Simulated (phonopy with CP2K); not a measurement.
# Atomic motion in the optical modes of HfB₂

HfB₂, hexagonal, space group P6/mmm (No. 191). Drawn are two of the zone-centre modes. The arrows give direction and relative size of each atom's displacement. Modes computed with PBE in CP2K and phonopy from the forces in 1 × 1 × 1 supercells with displaced atoms (15 × 15 × 12 k-points for the unit cell).

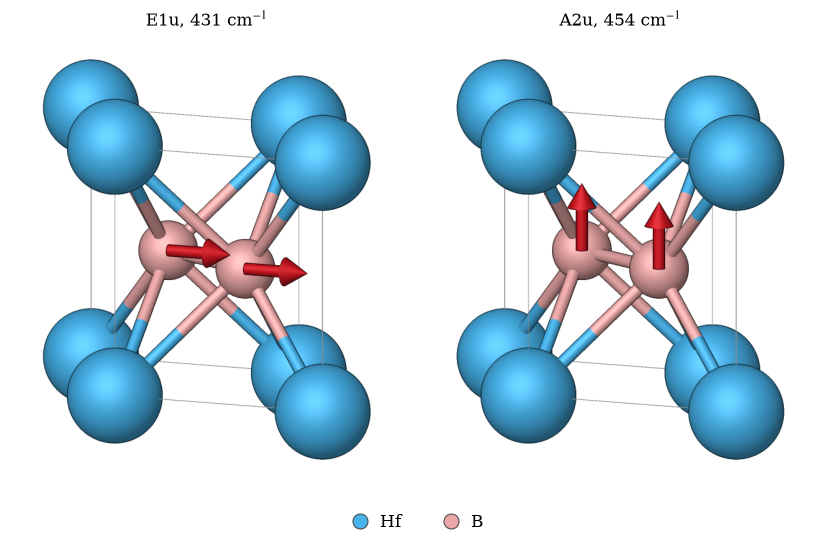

The E1u mode at 431 cm⁻¹ is twofold, so the motion can also point elsewhere; in it B has 89 % of the kinetic energy. The A2u mode at 454 cm⁻¹: B has 89 % of the kinetic energy.

Run time: 6.1 min on 4 threads of Arm Neoverse V2, shared host (CP2K, forces on displaced supercells, PBE, HfB2, 3 atoms, k-mesh 15×15×12, basis DZVP-MOLOPT-SR-GTH, supercell 1×1×1).
